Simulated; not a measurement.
# SrPb2N2 sheet: optical absorption

Aim: how much light one layer of SrPb2N2 absorbs, and at which energies.

Calculated with an electronic-structure code; DFT, PBE, plane-wave PAW, default files, scalar-relativistic, independent-particle optical response without local fields.

**1. Set-up**

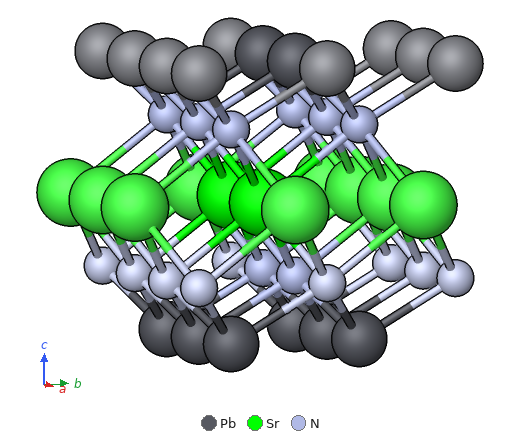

Start, viewed from the side, with the c axis up; lead dark grey, strontium green, nitrogen light blue. 2×1×1 cells are drawn. Some periodic images of atoms are drawn too.

The cell holds 5 atoms: 2 Pb, 1 Sr and 2 N. Its edges and angles: a = 3.582 Å, b = 3.582 Å, c = 35.415 Å, α = 90.0°, β = 90.0°, γ = 120.0°. It derives from SrPb2N2. One layer cut from layered SrPb2N2. Vacuum lies along c. The height across the vacuum is the one that the program set for its solve, not the one typed.

Coordinates:

```
Pb Sr N
1.0
     3.58243    0.00000    0.00000
    -1.79121    3.10247    0.00000
     0.00000    0.00000   35.41472
Pb Sr N
2 1 2
Cartesian
  0.0000 0.0000 8.0000
  0.0000 2.0683 13.8074
  1.7912 1.0342 10.9037
  0.0000 0.0000 12.5382
  0.0000 2.0683 9.2691
```

**2. Relaxation**

The structure was built or cut out here, so it is relaxed before any spectrum is computed.

This step: DFT, PBE, plane-wave PAW, default files, scalar-relativistic, relaxation.

input.yaml reads:

```yaml
crystal:
  lattice:
    - [3.58242795, 0.0, 0.0]
    - [-1.79121398, 3.10247361, 0.0]
    - [0.0, 0.0, 21.80736046]
  atoms:
    - { symbol: Pb, position: [0.0, 0.0, 0.36684862] }
    - { symbol: Pb, position: [0.33333333, 0.66666667, 0.63315138] }
    - { symbol: Sr, position: [0.66666667, 0.33333333, 0.5] }
    - { symbol: "N", position: [0.0, 0.0, 0.5749532] }
    - { symbol: "N", position: [0.33333333, 0.66666667, 0.4250468] }
  periodic: [true, true, false]
kpoints:
  mp_grid: { grid: [9, 9, 1] }
scf:
  occupations: { method: fermi_dirac, width: 0.05 }
hamiltonian:
  xc: pbe
  pseudopotentials: { kind: paw }
output:
  forces: true
  stress: true
relax:
  f_tol: 0.02
  max_steps: 50
  cell: {}
```

Command:

```bash
dft run input.yaml --threads 4 --pin off --max-ram 8192MiB --backend cpu --events-out ev --progress --plain --runs-dir out
```

Numbers of over 12 decimals in the logs are rounded to 6 here.

Output:

```text
Warning: crystal.periodic: the lattice vector that does not repeat stood 0.000° off the slab's normal, 21.807 Å along it as the deck builds it. The run solves the slab on a vector along the normal, 35.415 Å long, with every atom where it was (on the deck's vector they left 16.00 Å outside them, and the widest stretch free of ions among them is 1.63 Å). A fractional position that the run reports is one of the run's ce [...]
crystal.periodic: the lattice vector that does not repeat stood 0.000° off the slab's normal, 21.807 Å along it as the deck builds it. The run solves the slab on a vector along the normal, 35.415 Å long, with every atom where it was (on the deck's vector they left 16.00 Å outside them, and the widest stretch free of ions among them is 1.63 Å). A fractional position that the run reports is one of the run's cell, which [...]
Engine: dft, aarch64-unknown-linux-gnu
Pseudopotentials: kind: paw
Pseudopotential: Pb, paw, valence charge 14, recommended cutoff 420 eV (normal), Pb.paw
Pseudopotential: Sr, paw, valence charge 10, recommended cutoff 420 eV (normal), Sr.paw
Pseudopotential: N, paw, valence charge 5, recommended cutoff 420 eV (normal), N.paw
Functional definition: PBE
  parameter kappa = 0.804
  parameter beta = 0.066725
  exchange = pbe_x(kappa = kappa, mu = beta*pi^2/3)
  correlation = pbe_c(beta = beta)
Crystal: 5 atoms, lattice volume = 393.613 Å³
Basis set: ecut = 420 eV, 7565 PW (Γ), exchange–correlation on 48×48×480 points (8 copies of the dense FFT grid, shifted against one another)
Bands: 29, of which v1, the nominal top of the filled ones, is band 24 counted from 1 (23 counted from 0)
Symmetry: 12 space group operations
Space group: P-3m1 (ITA 164), of the structure as read, at distance tolerance 7.3e-5 Å
k-points: 12 of 81
Non-local potential: Pb, projectors of the file, l = 0: 2, l = 1: 2, l = 2: 2, l = 3: 2
Non-local potential: Sr, projectors of the file, l = 0: 3, l = 1: 2, l = 2: 2
Non-local potential: N, projectors of the file, l = 0: 2, l = 1: 2, l = 2: 1
PAW form: soft (Blöchl's): semilocal exchange-correlation on the pseudo side does not see the compensation charge
PAW one-centre angular grid: Pb, 590 points (default); XC on 64 Gauss nodes
PAW one-centre angular grid: Sr, 110 points (default); XC on 64 Gauss nodes
PAW one-centre angular grid: N, 110 points (default); XC on 64 Gauss nodes
Initial density: superposition of atomic densities (neutral atoms: chi_scale 0, normalization atom), corrected by the library's trained network
Initial wavefunctions: pseudopotential atomic-orbital guess
Functional: x = pbe(κ = 0.804, μ = 0.219515), c = pbe(β = 0.066725)
SCF iter   1: F=—  HF=-28125.504248 eV  |F-HF|=—  |Δ(HF+E_count)|=         —  Δρ=1.89e-3  dr2=9.65e-2  ethr=1.77e-3  ⟨swp⟩=17.3  Hψ=3017  notcnv=0
preconditioner: auto → Resta (q_TF=auto, 1.921 Å⁻¹)  ε∞=1.8  [insulator: Δε(μ)=1.434 eV  Ē_g=14.658 eV  σ=0.050 eV  W_gap=1.00  n_scr=20 (ndim 8)  ℏωp=12.7 eV  f_vac=0.714  D(μ)=0.00/eV (n_scr^D=0)  ε∞_Penn≈1.8  vacuum switching on, ρ_ref=1.6e-2 e/Å³]
SCF iter   2: F=—  HF=-28125.509429 eV  |F-HF|=—  |Δ(HF+E_count)|=   5.18e-3  Δρ=3.19e-3  dr2=1.47e-1  ethr=2.01e-4  ⟨swp⟩=4.8  Hψ=915  notcnv=0  defer=9
SCF iter   3: F=—  HF=-28125.492114 eV  |F-HF|=—  |Δ(HF+E_count)|=   1.73e-2  Δρ=7.98e-4  dr2=1.35e-3  ethr=2.01e-4  ⟨swp⟩=3.5  Hψ=535  notcnv=0  defer=9
SCF iter   4: F=—  HF=-28125.492499 eV  |F-HF|=—  |Δ(HF+E_count)|=   3.85e-4  Δρ=3.68e-4  dr2=2.54e-4  ethr=2.81e-6  ⟨swp⟩=3.6  Hψ=942  notcnv=0  defer=9
SCF iter   5: F=—  HF=-28125.492759 eV  |F-HF|=—  |Δ(HF+E_count)|=   2.61e-4  Δρ=1.08e-4  dr2=3.98e-5  ethr=5.29e-7  ⟨swp⟩=3.2  Hψ=723  notcnv=0  defer=9
SCF iter   6: F=—  HF=-28125.492866 eV  |F-HF|=—  |Δ(HF+E_count)|=   1.07e-4  Δρ=2.20e-5  dr2=1.70e-6  ethr=8.30e-8  ⟨swp⟩=3.2  Hψ=663  notcnv=0  defer=9
SCF iter   7: F=—  HF=-28125.492868 eV  |F-HF|=—  |Δ(HF+E_count)|=   1.69e-6  Δρ=5.42e-6  dr2=3.03e-7  ethr=3.54e-9  ⟨swp⟩=3.2  Hψ=780  notcnv=0  defer=9
SCF iter   8: F=-28125.492868 eV  HF=-28125.492868 eV  |F-HF|=4.00e-9  |Δ(HF+E_count)|=  6.29e-10  Δρ=1.56e-6  dr2=1.25e-8  ethr=2.08e-10  ⟨swp⟩=7.0  Hψ=1867  notcnv=0
SCF 1 converged in 8 iterations: F = -28125.492868 eV  dr2 = 1.25e-8
  greatest PAW one-centre occupation: 0.987 electrons in one spin orbital (limit 2), on the Sr atom at site 2 (counted from 0), in its partial waves of l = 0
relax step   1: F+E_penalty+E_count = -28125.49286811 eV  Δ(F+E_penalty+E_count) = +0.000e0 eV  max|allowed force component| = 2.241e-1 eV/Å  Δτ_max = 0.0000 Å  P = +1.150 N/m  Ω = 393.613 Å³  fix = [c, alpha, beta]  reactions: c +0.000 N/m  (8 SCF iters, dr2 threshold 1.00e-7 eV, accepted)
Crystal: 5 atoms, lattice volume = 395.964 Å³
Basis set: ecut = 420 eV, 7607 PW (Γ), exchange–correlation on 48×48×480 points (8 copies of the dense FFT grid, shifted against one another)
Initial density: handed on by an earlier stage of this run
Initial wavefunctions: those handed on with the density
iter 1 solved again at ethr=4.80e-5 eV; its pass at ethr=3.10e-3 eV (dr2=2.31e-2 eV) is discarded
SCF iter   1: F=—  HF=-28125.479903 eV  |F-HF|=—  |Δ(HF+E_count)|=         —  Δρ=2.41e-3  dr2=2.16e-2  ethr=4.80e-5  ⟨swp⟩=2.9  Hψ=2621  notcnv=0
preconditioner: auto → Resta (q_TF=auto, 1.919 Å⁻¹)  ε∞=1.8  [insulator: Δε(μ)=1.408 eV  Ē_g=14.512 eV  σ=0.050 eV  W_gap=1.00  n_scr=20 (ndim 8)  ℏωp=12.7 eV  f_vac=0.708  D(μ)=0.00/eV (n_scr^D=0)  ε∞_Penn≈1.8  vacuum switching on, ρ_ref=1.5e-2 e/Å³]
SCF iter   2: F=—  HF=-28125.475733 eV  |F-HF|=—  |Δ(HF+E_count)|=   4.17e-3  Δρ=1.26e-3  dr2=8.97e-3  ethr=4.50e-5  ⟨swp⟩=2.4  Hψ=600  notcnv=0
SCF iter   3: F=—  HF=-28125.477414 eV  |F-HF|=—  |Δ(HF+E_count)|=   1.68e-3  Δρ=1.61e-3  dr2=2.53e-2  ethr=1.87e-5  ⟨swp⟩=3.8  Hψ=899  notcnv=0  defer=1  recentre
SCF iter   4: F=—  HF=-28125.474555 eV  |F-HF|=—  |Δ(HF+E_count)|=   2.86e-3  Δρ=2.92e-4  dr2=2.11e-4  ethr=1.87e-5  ⟨swp⟩=2.7  Hψ=520  notcnv=0  defer=1
SCF iter   5: F=—  HF=-28125.474695 eV  |F-HF|=—  |Δ(HF+E_count)|=   1.40e-4  Δρ=1.13e-4  dr2=3.40e-5  ethr=4.40e-7  ⟨swp⟩=3.2  Hψ=749  notcnv=0  defer=1
SCF iter   6: F=—  HF=-28125.474695 eV  |F-HF|=—  |Δ(HF+E_count)|=   1.84e-7  Δρ=4.05e-5  dr2=3.67e-6  ethr=7.08e-8  ⟨swp⟩=3.3  Hψ=644  notcnv=0  defer=1
SCF iter   7: F=—  HF=-28125.474696 eV  |F-HF|=—  |Δ(HF+E_count)|=   1.10e-6  Δρ=9.20e-6  dr2=7.51e-7  ethr=7.64e-9  ⟨swp⟩=3.0  Hψ=746  notcnv=0  defer=1
SCF iter   8: F=-28125.474696 eV  HF=-28125.474696 eV  |F-HF|=7.27e-9  |Δ(HF+E_count)|=   9.91e-8  Δρ=2.26e-6  dr2=1.46e-8  ethr=1.04e-9  ⟨swp⟩=6.9  Hψ=1659  notcnv=0
[...]
SCF iter   3: F=—  HF=-28125.499595 eV  |F-HF|=—  |Δ(HF+E_count)|=   3.09e-4  Δρ=3.70e-4  dr2=5.18e-4  ethr=4.98e-6  ⟨swp⟩=3.4  Hψ=729  notcnv=0
SCF iter   4: F=—  HF=-28125.499563 eV  |F-HF|=—  |Δ(HF+E_count)|=   3.26e-5  Δρ=2.37e-4  dr2=4.59e-4  ethr=1.08e-6  ⟨swp⟩=2.5  Hψ=523  notcnv=0
SCF iter   5: F=—  HF=-28125.499516 eV  |F-HF|=—  |Δ(HF+E_count)|=   4.63e-5  Δρ=4.37e-5  dr2=2.86e-5  ethr=9.57e-7  ⟨swp⟩=2.1  Hψ=417  notcnv=0
SCF iter   6: F=—  HF=-28125.499508 eV  |F-HF|=—  |Δ(HF+E_count)|=   8.08e-6  Δρ=2.94e-5  dr2=3.59e-6  ethr=5.97e-8  ⟨swp⟩=3.0  Hψ=648  notcnv=0
SCF iter   7: F=—  HF=-28125.499577 eV  |F-HF|=—  |Δ(HF+E_count)|=   6.83e-5  Δρ=2.05e-5  dr2=2.14e-6  ethr=7.47e-9  ⟨swp⟩=3.1  Hψ=832  notcnv=0
SCF iter   8: F=—  HF=-28125.499576 eV  |F-HF|=—  |Δ(HF+E_count)|=   4.50e-7  Δρ=9.09e-6  dr2=3.45e-7  ethr=4.46e-9  ⟨swp⟩=2.3  Hψ=659  notcnv=0
SCF iter   9: F=—  HF=-28125.499576 eV  |F-HF|=—  |Δ(HF+E_count)|=   9.65e-8  Δρ=2.97e-6  dr2=3.55e-8  ethr=7.19e-10  ⟨swp⟩=2.5  Hψ=692  notcnv=0
SCF iter  10: F=—  HF=-28125.499576 eV  |F-HF|=—  |Δ(HF+E_count)|=   8.61e-9  Δρ=3.63e-7  dr2=5.45e-10  ethr=7.40e-11  ⟨swp⟩=3.2  Hψ=802  notcnv=0
SCF iter  11: F=—  HF=-28125.499576 eV  |F-HF|=—  |Δ(HF+E_count)|=  1.46e-10  Δρ=1.11e-7  dr2=2.40e-11  ethr=1.14e-12  ⟨swp⟩=3.6  Hψ=830  notcnv=0
SCF iter  12: F=-28125.499576 eV  HF=-28125.499576 eV  |F-HF|=4.37e-11  |Δ(HF+E_count)|=  5.09e-11  Δρ=3.40e-8  dr2=5.85e-12  ethr=1.00e-12  ⟨swp⟩=10.2  Hψ=2608  notcnv=0
SCF 3 converged in 12 iterations: F = -28125.499576 eV  dr2 = 5.85e-12
relax step   3: F+E_penalty+E_count = -28125.49957611 eV  Δ(F+E_penalty+E_count) = -6.708e-3 eV  max|allowed force component| = 1.226e-2 eV/Å  Δτ_max = 0.0130 Å  P = +0.031 N/m  Ω = 397.590 Å³  energy of the carried Pulay correction = -1.182e-3 eV  fix = [c, alpha, beta]  reactions: c +0.000 N/m  (12 SCF iters, accepted)
[...]
relax step   4: F+E_penalty+E_count = -28125.50080282 eV  Δ(F+E_penalty+E_count) = -1.227e-3 eV  max|allowed force component| = 1.216e-2 eV/Å  Δτ_max = 0.0000 Å  P = +0.052 N/m  Ω = 397.590 Å³  fix = [c, alpha, beta]  reactions: c +0.000 N/m  stress off target by 5.25e-2 N/m on what of the cell is left free  SCF on the basis re-selected at this cell (its energy is not comparable with the rows above)  (8 SCF iters)
[...]
relax step   5: F+E_penalty+E_count = -28125.50074625 eV  Δ(F+E_penalty+E_count) = +5.656e-5 eV  max|allowed force component| = 4.850e-3 eV/Å  Δτ_max = 0.0018 Å  P = +0.014 N/m  Ω = 397.891 Å³  energy of the carried Pulay correction = -9.014e-5 eV  fix = [c, alpha, beta]  reactions: c +0.000 N/m  (6 SCF iters, dr2 threshold 2.75e-9 eV, accepted)
iter 1 solved again at ethr=7.87e-6 eV; its pass at ethr=3.10e-3 eV (dr2=3.78e-3 eV) is discarded
SCF iter   1: F=—  HF=-28125.500815 eV  |F-HF|=—  |Δ(HF+E_count)|=         —  Δρ=1.05e-5  dr2=4.16e-7  ethr=7.87e-6  ⟨swp⟩=4.7  Hψ=4070  notcnv=0
eigensolver tolerance schedule: the retry pair's looser diagonalisation over-reported the residual by 9091.44 of it (diagonalisation noise at an unbounded share of the residual, at the tolerance the schedule requests for it); recorded, not acted on — ethr = c·dr2/N_el stays at c = 1.0e-1
preconditioner: auto → Resta (q_TF=auto, 1.918 Å⁻¹)  ε∞=1.7  [insulator: Δε(μ)=1.362 eV  Ē_g=14.583 eV  σ=0.050 eV  W_gap=1.00  n_scr=20 (ndim 8)  ℏωp=12.6 eV  f_vac=0.713  D(μ)=0.00/eV (n_scr^D=0)  ε∞_Penn≈1.7  vacuum switching on, ρ_ref=1.5e-2 e/Å³]
SCF iter   2: F=—  HF=-28125.500862 eV  |F-HF|=—  |Δ(HF+E_count)|=   4.69e-5  Δρ=1.49e-5  dr2=1.14e-6  ethr=8.66e-10  ⟨swp⟩=6.3  Hψ=1568  notcnv=0
SCF iter   3: F=—  HF=-28125.500863 eV  |F-HF|=—  |Δ(HF+E_count)|=   1.15e-6  Δρ=4.18e-6  dr2=1.29e-7  ethr=8.66e-10  ⟨swp⟩=2.3  Hψ=463  notcnv=0
SCF iter   4: F=—  HF=-28125.500863 eV  |F-HF|=—  |Δ(HF+E_count)|=   1.59e-7  Δρ=4.06e-6  dr2=6.99e-8  ethr=2.69e-10  ⟨swp⟩=2.5  Hψ=488  notcnv=0
SCF iter   5: F=—  HF=-28125.500865 eV  |F-HF|=—  |Δ(HF+E_count)|=   2.29e-6  Δρ=1.66e-6  dr2=9.97e-9  ethr=1.46e-10  ⟨swp⟩=2.9  Hψ=558  notcnv=0
SCF iter   6: F=—  HF=-28125.500867 eV  |F-HF|=—  |Δ(HF+E_count)|=   1.65e-6  Δρ=5.46e-7  dr2=1.13e-9  ethr=2.08e-11  ⟨swp⟩=2.9  Hψ=713  notcnv=0
SCF iter   7: F=—  HF=-28125.500867 eV  |F-HF|=—  |Δ(HF+E_count)|=   3.01e-8  Δρ=2.36e-7  dr2=2.37e-10  ethr=2.36e-12  ⟨swp⟩=3.2  Hψ=726  notcnv=0
SCF iter   8: F=—  HF=-28125.500867 eV  |F-HF|=—  |Δ(HF+E_count)|=   8.13e-9  Δρ=1.87e-7  dr2=1.46e-10  ethr=1.00e-12  ⟨swp⟩=1.2  Hψ=364  notcnv=0
SCF iter   9: F=—  HF=-28125.500867 eV  |F-HF|=—  |Δ(HF+E_count)|=  1.09e-11  Δρ=1.32e-7  dr2=7.37e-11  ethr=1.00e-12  ⟨swp⟩=1.2  Hψ=354  notcnv=0
SCF iter  10: F=-28125.500867 eV  HF=-28125.500867 eV  |F-HF|=1.09e-11  |Δ(HF+E_count)|=  4.37e-11  Δρ=3.51e-8  dr2=6.04e-12  ethr=1.00e-12  ⟨swp⟩=9.5  Hψ=2763  notcnv=0
SCF 6 converged in 10 iterations: F = -28125.500867 eV  dr2 = 6.04e-12
relax step   6: F+E_penalty+E_count = -28125.50086682 eV  Δ(F+E_penalty+E_count) = -1.206e-4 eV  max|allowed force component| = 4.841e-3 eV/Å  Δτ_max = 0.0000 Å  P = +0.015 N/m  Ω = 397.891 Å³  fix = [c, alpha, beta]  reactions: c +0.000 N/m  stress off target by 1.45e-2 N/m on what of the cell is left free  SCF on the basis re-selected at this cell (its energy is not comparable with the rows above)  (10 SCF iters)
basis re-selected at this cell: Δ(F+E_penalty+E_count) = -1.206e-4 eV, ΔP = +0.001 N/m vs the last step (what re-selecting the basis moved, of the pressure what is left beyond the Pulay correction that the steps carried, after the strain that the cell walked since its last selection, with what the two solves' SCF thresholds leave and, on support functions, any second-order correction that the steps lacked; it is no m [...]
SCF converged after 10 iterations
Free energy (F): -28125.500867 eV
Harris-Foulkes:  -28125.500867 eV  (|F-HF|=1.09e-11)
Internal energy: -28125.500867 eV  (E = F + TS)
E sigma→0 (E₀):  -28125.500867 eV
Entropy (-TS):   -0.000000 eV (-0.000 meV/atom)
Fermi energy:    -3.763270 eV
--- Per-component energies (eV) ---
  E_band       = -786.888800
  E_kinetic    = 1079.810195
  E_local      = -116070.833432  (includes V_loc(G=0)·N_el)
  E_nonlocal   = 994.191100
  E_hartree    = 57269.026307
  E_xc         = -734.842254
  E_vxc        = -579.471215  (∫ρ·V_xc dr)
  E_paw        = -23760.209048  (= ΣΔE_a)
  E_vpaw       = -748.638355  (= ΣTr[D̂ρ^β])
  E_aug_tail   = 0.000277  (compensation charges beyond the density's cutoff)
  E_ewald      = 53097.355989
  E_smearing   = -0.000000  (= −TS)
  E_closure    = -0.000000  (closes the sum)
  Σ components = -28125.500867   (vs F -28125.500867, Δ=0.00e0)
--- Forces (eV/Å), atoms counted from 1 ---
  atom   1  Pb    -0.00000000     0.00000000     0.00100032
  atom   2  Pb    -0.00000000     0.00000000    -0.00100032
  atom   3  Sr     0.00000000     0.00000000     0.00000000
  atom   4  N     -0.00000000    -0.00000000     0.00484078
  atom   5  N      0.00000000     0.00000000    -0.00484078
  max |Σ_I F_I| component: 4.05e-18 eV/Å
--- 2D stress c σ (N/m, compression-positive) ---
        0.014542       0.000000      -0.000000
        0.000000       0.014542      -0.000000
       -0.000000      -0.000000       0.000000
  P = ½ c Tr σ = 0.0145 N/m
--- Relaxed structure (4 steps of the walk, 3 accepted, 2 SCFs on fresh bases) ---
  F+E_penalty+E_count = -28125.50086682 eV   max|allowed force component| = 4.841e-3 eV/Å   (the final SCF, on the basis selected at the relaxed cell)
  cell:  # Å, volume = 397.8908 Å³
    - [3.601842, 2.902395568903175e-9, 0]
    - [-1.800921, 3.119287, 0]
    - [0, 0, 35.414721]
  atoms:
    - { symbol: Pb, position: [6.661338153954794e-17, 1.702341981293801e-17, 0.225579] }
    - { symbol: Pb, position: [0.333333, 0.666667, 0.390193] }
    - { symbol: Sr, position: [0.666667, 0.333333, 0.307886] }
    - { symbol: N, position: [6.661338153954794e-17, 1.702341981293801e-17, 0.353842] }
    - { symbol: N, position: [0.333333, 0.666667, 0.261929] }
```

It took 17 s on 4 threads of Arm Neoverse V2, shared host; peak memory 0.76 GiB; 63 s of CPU time.

With the open boundary the program solves in a cell lengthened to 35.4 Å along the normal; volumes below are of that cell.

Step by step:

```csv
step,energy less that of the first step (eV),largest force component (eV/Å),volume (Å³)
1,0.0000,0.2241,393.61
2,0.0182,0.4582,395.96
3,-0.0067,0.0123,397.59
4*,-0.0079,0.0122,397.59
5,-0.0079,0.0049,397.89
6*,-0.0080,0.0048,397.89
```

Relaxation steps marked * repeat the geometry before them on a plane-wave basis chosen anew for their cell, so energy and pressure can jump there. Relaxation step 2 was tried and not accepted.

The run keeps the 12 symmetry operations that it works with, so distortions that break them were not tested.

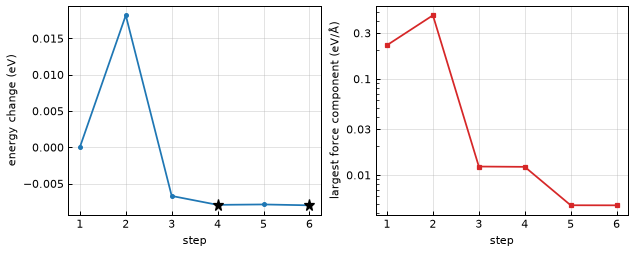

Energy and largest force along the relaxation. Stars mark steps on a basis chosen anew.

| cell as run | before | after | change |
| --- | --- | --- | --- |
| a (Å) | 3.582 | 3.602 | +0.5 % |
| b (Å) | 3.582 | 3.602 | +0.5 % |

The atoms that moved most (Å, along periodic axes as changes of fractional coordinates times the final cell, across vacuum about the mean position):

```
atom     dx     dy      dz  length
 Pb2  0.000  0.000   0.011   0.011
 Pb1  0.000  0.000  -0.011   0.011
  N4  0.000  0.000  -0.007   0.007
  N5  0.000  0.000   0.007   0.007
```

Final coordinates:

```cif
data_structure
_symmetry_space_group_name_H-M 'P 1'
_symmetry_Int_Tables_number 1
_cell_length_a 3.6018
_cell_length_b 3.6018
_cell_length_c 35.4147
_cell_angle_alpha 90.000
_cell_angle_beta 90.000
_cell_angle_gamma 120.000
_cell_volume 397.89
loop_
_atom_site_label
_atom_site_type_symbol
_atom_site_fract_x
_atom_site_fract_y
_atom_site_fract_z
_atom_site_occupancy
Pb1 Pb 0.00000 0.00000 0.22558 1
Pb2 Pb 0.33333 0.66667 0.39019 1
Sr3 Sr 0.66667 0.33333 0.30789 1
N4 N 0.00000 0.00000 0.35384 1
N5 N 0.33333 0.66667 0.26193 1
```

The relaxation ends with a largest force component of 0.0048 eV/Å.

(Part 1 of 2 ends here.)

[Logs are printed without paths, hosts, clocks, repeated set-up lines and the standing remarks that a program may print on its own settings, such as how far it seeks lower states.]

[Hosts, paths, dates, database ids (printed as entryN), source tags and the programs' standing remarks are cut or masked in the printed files.]
